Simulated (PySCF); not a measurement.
**One shape, several levels: AuF (SMILES [F][Au])**

We compute a comparison of 6 runs (B2PLYP/def2-TZVPP, B3LYP/def2-TZVPP, BHLYP/def2-TZVPP, CAM-B3LYP/def2-TZVPP, M06-L/def2-TZVPP, PBE0/def2-TZVPP) of AuF. Input form: a Python script.

Program for the calculation: PySCF 2.14.0.

1 further run of the same task is left out (set aside as unsound or not needed).

## 1. The molecule

AuF has 2 atoms, charge 0, and is taken as a singlet. SMILES: `[F][Au]`. The shape is that of a PBE0-D4/def2-TZVP optimisation.

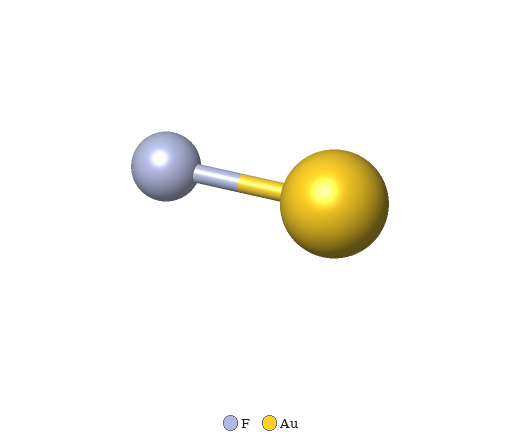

The structure, seen from a chosen angle (fluorine light blue, gold amber).

## 2. A single-point energy at B2PLYP/def2-TZVPP (core potential) (run 1)

Contents of input.xyz:

```xyz
2

F      0.839700    -0.327100     0.415300
Au    -0.810300     0.267000    -0.411300
```

Contents of input.py:

```python
from pyscf import gto, dft, mp

molecule = gto.M(
    atom='input.xyz',
    spin=0,
    charge=0,
    verbose=4,
    ecp={'Au': 'def2-svp'},
    max_memory=1860,
    basis='def2-tzvpp',
)

mf = dft.RKS(molecule)
mf.xc = '0.53*HF + 0.47*B88, 0.73*LYP'
mf.conv_tol = 1e-10
mf.grids.level = 5
mf.kernel()
if not mf.converged:
    mf = mf.newton().run(mf.mo_coeff, mf.mo_occ)

pt = mp.MP2(mf, frozen=1).run()
energy = mf.e_tot + 0.27 * pt.e_corr
print('PT2 part  %.8f' % (0.27 * pt.e_corr))
print(f'total energy: {energy:.8f} hartree')
```

Run with:

```console
$ OMP_NUM_THREADS=1 python input.py
```

Log:

```text
PySCF version 2.14.0

[INPUT] num. atoms = 2
[INPUT] num. electrons = 28
[INPUT] charge = 0
[INPUT] spin (= nelec alpha-beta = 2S) = 0
[INPUT] symmetry False subgroup None
[INPUT] Mole.unit = angstrom
[INPUT] Symbol           X                Y                Z      unit          X                Y                Z       unit  Magmom
[INPUT]  1 F      0.839700000000  -0.327100000000   0.415300000000 AA    1.586803026797  -0.618129415345   0.784803259532 Bohr   0.0
[INPUT]  2 Au    -0.810300000000   0.267000000000  -0.411300000000 AA   -1.531245078735   0.504556875259  -0.777244355034 Bohr   0.0

nuclear repulsion = 46.6742253843098
number of shells = 27
number of NR pGTOs = 128
number of NR cGTOs = 87
basis = def2-tzvpp
ecp = {'Au': 'def2-svp'}

******** <class 'pyscf.dft.rks.RKS'> ********
method = RKS
initial guess = minao
damping factor = 0
level_shift factor = 0
DIIS = <class 'pyscf.scf.diis.CDIIS'>
diis_start_cycle = 1
diis_space = 8
diis_damp = 0
SCF conv_tol = 1e-10
SCF conv_tol_grad = None
SCF max_cycles = 50
direct_scf = True
direct_scf_tol = 1e-13
XC library pyscf.dft.libxc version 7.0.0
    S. Lehtola, C. Steigemann, M. J.T. Oliveira, and M. A.L. Marques.,  SoftwareX 7, 1–5 (2018)
XC functionals = 0.53*HF + 0.47*B88, 0.73*LYP
    A. D. Becke.,  Phys. Rev. A 38, 3098 (1988)
    C. Lee, W. Yang, and R. G. Parr.,  Phys. Rev. B 37, 785 (1988)
    B. Miehlich, A. Savin, H. Stoll, and H. Preuss.,  Chem. Phys. Lett. 157, 200 (1989)
radial grids:
    Treutler-Ahlrichs [JCP 102, 346 (1995); DOI:10.1063/1.469408] (M4) radial grids

becke partition: Becke, JCP 88, 2547 (1988); DOI:10.1063/1.454033
pruning grids: <function nwchem_prune>
grids dens level: 5
symmetrized grids: False
atomic radii adjust function: <function treutler_atomic_radii_adjust>
small_rho_cutoff = 0
Set gradient conv threshold to 1e-05
Initial guess from minao.
tot grids = 95240
init E= -220.112007150024
  HOMO = -0.882410494606094  LUMO = -0.643196907987278  gap/eV = 6.50933
cycle= 1 E= -234.650919491197  delta_E= -14.5  |g|=  1.7  |ddm|= 8.21
  HOMO = -0.0813872181875319  LUMO = -0.0207854544946819  gap/eV = 1.64906
cycle= 2 E= -234.289987961675  delta_E= 0.361  |g|= 2.21  |ddm|= 2.55
  HOMO = -0.364626872096956  LUMO = -0.130176796541768  gap/eV = 6.37971
cycle= 3 E= -235.116288241681  delta_E= -0.826  |g|= 0.132  |ddm|= 1.63
  HOMO = -0.344220453474051  LUMO = -0.102043225711288  gap/eV = 6.58998
cycle= 4 E= -235.119877416792  delta_E= -0.00359  |g|= 0.0388  |ddm|= 0.123
  HOMO = -0.345253920388018  LUMO = -0.100086193986609  gap/eV = 6.67135
cycle= 5 E= -235.120071892122  delta_E= -0.000194  |g|= 0.0193  |ddm|= 0.0276
  HOMO = -0.34632124137379  LUMO = -0.100706672787936  gap/eV = 6.68351
cycle= 6 E= -235.120132117505  delta_E= -6.02e-05  |g|= 0.00686  |ddm|= 0.0204
  HOMO = -0.346721921549708  LUMO = -0.101114283887419  gap/eV = 6.68332
cycle= 7 E= -235.120141485899  delta_E= -9.37e-06  |g|= 0.00166  |ddm|= 0.00631
  HOMO = -0.346844699511497  LUMO = -0.101199600422891  gap/eV = 6.68434
cycle= 8 E= -235.120143494449  delta_E= -2.01e-06  |g|= 0.000505  |ddm|= 0.00577
  HOMO = -0.34687386357913  LUMO = -0.10123499079582  gap/eV = 6.68417
cycle= 9 E= -235.120143810237  delta_E= -3.16e-07  |g|= 0.000176  |ddm|= 0.00237
  HOMO = -0.346885196112368  LUMO = -0.101235831031286  gap/eV = 6.68446
cycle= 10 E= -235.120143855018  delta_E= -4.48e-08  |g|= 3.68e-05  |ddm|= 0.00108
  HOMO = -0.346892770343331  LUMO = -0.101239812795249  gap/eV = 6.68456
cycle= 11 E= -235.120143855754  delta_E= -7.36e-10  |g|= 2.82e-06  |ddm|= 0.000117
  HOMO = -0.346892464437826  LUMO = -0.101239581615694  gap/eV = 6.68456
cycle= 12 E= -235.120143855756  delta_E= -1.48e-12  |g|= 4.7e-07  |ddm|= 1.15e-05
  HOMO = -0.346892355872285  LUMO = -0.101239475099998  gap/eV = 6.68456
Extra cycle  E= -235.120143855756  delta_E= -5.68e-13  |g|= 1.81e-07  |ddm|= 1.71e-06
converged SCF energy = -235.120143855756

******** <class 'pyscf.mp.mp2.RMP2'> ********
nocc = 13, nmo = 86
frozen orbitals 1
E(RMP2) = -236.120810755849  E_corr = -1.00066690009246
E(SCS-RMP2) = -236.049638838079  E_corr = -0.929494982322386
E_corr(same-spin) = -0.31304457437142
E_corr(oppo-spin) = -0.687622325721038
PT2 part  -0.27018006
total energy: -235.39032392 hartree
```

Run time: 6.6 s. Hardware: 1 thread of Arm Neoverse V2, shared host; peak memory 0.41 GiB.

## 3. The energy at B3LYP/def2-TZVPP (core potential) (run 2)

Contents of run.py:

```python
# [F][Au]
from pyscf import gto, dft

mol = gto.Mole()
mol.atom = 'F 0.839700 -0.327100 0.415300; Au -0.810300 0.267000 -0.411300'
mol.charge = 0
mol.basis = 'def2-tzvpp'
mol.ecp = {'Au': 'def2-svp'}
mol.verbose = 3
mol.max_memory = 1860
mol.spin = 0
mol.build()

mf = dft.RKS(mol)
mf.xc = 'b3lyp'
mf.grids.level = 5
mf.conv_tol = 1e-10
mf.kernel()
if not mf.converged:
    mf = mf.newton().run(mf.mo_coeff, mf.mo_occ)

etot = mf.e_tot
print('Final energy', etot)
```

Run with:

```console
$ OMP_NUM_THREADS=1 python run.py
```

Log:

```text
converged SCF energy = -235.634474792888
Final energy -235.63447479288791
```

Run time: 6.3 s. Hardware: 1 thread of Arm Neoverse V2, shared host; peak memory 0.41 GiB.

Runs 3 to 5 aren't shown in full; the table further down has their settings and results.

## 4. The energy at PBE0/def2-TZVPP (core potential) (run 6)

Contents of run.py:

```python
from pyscf import gto, dft

molecule = gto.M(
    atom=[
    ('F', (0.839700, -0.327100, 0.415300)),
    ('Au', (-0.810300, 0.267000, -0.411300)),
],
    ecp={'Au': 'def2-svp'},
    max_memory=1860,
    spin=0,
    basis='def2-tzvpp',
    verbose=4,
    charge=0,
)

myscf = dft.RKS(molecule)
myscf.xc = 'pbe0'
myscf.conv_tol = 1e-10
myscf.grids.level = 5
myscf.kernel()
if not myscf.converged:
    myscf = myscf.newton().run(myscf.mo_coeff, myscf.mo_occ)

energy = myscf.e_tot
print(f'total energy: {energy:.8f} hartree')
```

Run with:

```console
$ OMP_NUM_THREADS=1 python run.py
```

Log:

```text
PySCF version 2.14.0

[INPUT] num. atoms = 2
[INPUT] num. electrons = 28
[INPUT] charge = 0
[INPUT] spin (= nelec alpha-beta = 2S) = 0
[INPUT] symmetry False subgroup None
[INPUT] Mole.unit = angstrom
[INPUT] Symbol           X                Y                Z      unit          X                Y                Z       unit  Magmom
[INPUT]  1 F      0.839700000000  -0.327100000000   0.415300000000 AA    1.586803026797  -0.618129415345   0.784803259532 Bohr   0.0
[INPUT]  2 Au    -0.810300000000   0.267000000000  -0.411300000000 AA   -1.531245078735   0.504556875259  -0.777244355034 Bohr   0.0

nuclear repulsion = 46.6742253843098
number of shells = 27
number of NR pGTOs = 128
number of NR cGTOs = 87
basis = def2-tzvpp
ecp = {'Au': 'def2-svp'}

******** <class 'pyscf.dft.rks.RKS'> ********
method = RKS
initial guess = minao
damping factor = 0
level_shift factor = 0
DIIS = <class 'pyscf.scf.diis.CDIIS'>
diis_start_cycle = 1
diis_space = 8
diis_damp = 0
SCF conv_tol = 1e-10
SCF conv_tol_grad = None
SCF max_cycles = 50
direct_scf = True
direct_scf_tol = 1e-13
XC library pyscf.dft.libxc version 7.0.0
    S. Lehtola, C. Steigemann, M. J.T. Oliveira, and M. A.L. Marques.,  SoftwareX 7, 1–5 (2018)
XC functionals = pbe0
radial grids:
    Treutler-Ahlrichs [JCP 102, 346 (1995); DOI:10.1063/1.469408] (M4) radial grids

becke partition: Becke, JCP 88, 2547 (1988); DOI:10.1063/1.454033
pruning grids: <function nwchem_prune>
grids dens level: 5
symmetrized grids: False
atomic radii adjust function: <function treutler_atomic_radii_adjust>
small_rho_cutoff = 0
Set gradient conv threshold to 1e-05
Initial guess from minao.
tot grids = 95240
init E= -220.668421595186
  HOMO = -0.829794503157519  LUMO = -0.674843141985875  gap/eV = 4.21644
cycle= 1 E= -234.912120632009  delta_E= -14.2  |g|=  1.8  |ddm|= 8.13
  HOMO = 0.00110151587390769  LUMO = 0.0107850550871373  gap/eV = 0.26350
cycle= 2 E= -232.612093753338  delta_E=  2.3  |g|= 3.77  |ddm|= 3.85
  HOMO = -0.35906501241631  LUMO = -0.198131858942823  gap/eV = 4.37921
cycle= 3 E= -235.462507695794  delta_E= -2.85  |g|= 0.291  |ddm|=  3.1
  HOMO = -0.30177986065038  LUMO = -0.149442059919103  gap/eV = 4.14532
cycle= 4 E= -235.457011638209  delta_E= 0.0055  |g|= 0.386  |ddm|= 0.476
  HOMO = -0.299476540806778  LUMO = -0.142674264344368  gap/eV = 4.26681
cycle= 5 E= -235.480004323553  delta_E= -0.023  |g|= 0.0572  |ddm|= 0.272
  HOMO = -0.303880531069496  LUMO = -0.143561729201021  gap/eV = 4.36250
cycle= 6 E= -235.480459464576  delta_E= -0.000455  |g|= 0.0184  |ddm|= 0.0349
  HOMO = -0.305708113908197  LUMO = -0.14526545834082  gap/eV = 4.36587
cycle= 7 E= -235.480509959702  delta_E= -5.05e-05  |g|= 0.00317  |ddm|= 0.0108
  HOMO = -0.306159505612368  LUMO = -0.145481208350489  gap/eV = 4.37228
cycle= 8 E= -235.480511646752  delta_E= -1.69e-06  |g|= 0.00061  |ddm|= 0.00216
  HOMO = -0.306249217280159  LUMO = -0.145550171490989  gap/eV = 4.37284
cycle= 9 E= -235.48051171336  delta_E= -6.66e-08  |g|= 7.6e-05  |ddm|= 0.00063
  HOMO = -0.306253495754004  LUMO = -0.145554362395274  gap/eV = 4.37285
cycle= 10 E= -235.480511715758  delta_E= -2.4e-09  |g|= 1.63e-05  |ddm|= 0.000214
  HOMO = -0.306254388755173  LUMO = -0.145555239944052  gap/eV = 4.37285
cycle= 11 E= -235.480511715901  delta_E= -1.42e-10  |g|= 4.78e-06  |ddm|= 5.95e-05
  HOMO = -0.306254977911462  LUMO = -0.145555661852342  gap/eV = 4.37285
cycle= 12 E= -235.480511715906  delta_E= -5e-12  |g|= 4.82e-07  |ddm|= 8.62e-06
  HOMO = -0.306254926769617  LUMO = -0.145555607427958  gap/eV = 4.37285
Extra cycle  E= -235.480511715905  delta_E= 7.39e-13  |g|= 8.27e-07  |ddm|= 7.55e-07
converged SCF energy = -235.480511715905
total energy: -235.48051172 hartree
```

It took 6.3 s on 1 thread of Arm Neoverse V2, shared host; peak memory 0.41 GiB.

## 5. Overview of the runs

```
run                                  level  frozen core orbitals  energy (Eh)  dipole moment (D)  HOMO energy (eV)  LUMO energy (eV)  wall time
  1     B2PLYP/def2-TZVPP (core potential)                     1  -235.390324               4.89             -9.44             -2.75      6.6 s
  2      B3LYP/def2-TZVPP (core potential)                     –  -235.634475               4.16             -8.18             -4.38      6.3 s
  3      BHLYP/def2-TZVPP (core potential)                     –  -235.406862               4.85             -9.52             -3.07      6.3 s
  4  CAM-B3LYP/def2-TZVPP (core potential)                     –  -235.515035               4.50             -9.76             -3.03       11 s
  5      M06-L/def2-TZVPP (core potential)                     –  -235.654148               4.14             -6.98             -4.26       14 s
  6       PBE0/def2-TZVPP (core potential)                     –  -235.480512               4.30             -8.33             -3.96      6.3 s
```

## 6. Summary of results

| quantity | value |
| --- | --- |
| run 6: total energy | -235.48051 Eh |
| run 6: dipole moment | 4.30 D |
| run 6: HOMO energy | -8.33 eV |
| run 6: LUMO energy | -3.96 eV |
| run 6: HOMO–LUMO gap | 4.37 eV |

The dipole moment (its size) runs from 4.14 D (M06-L/def2-TZVPP) to 4.89 D (B2PLYP/def2-TZVPP). A double hybrid's value is that of its SCF part. The HOMO–LUMO gap runs from 2.72 eV (M06-L/def2-TZVPP) to 6.73 eV (CAM-B3LYP/def2-TZVPP). Totals of different functionals can't be ranked against each other. All runs together took 50 s, the longest 14 s.
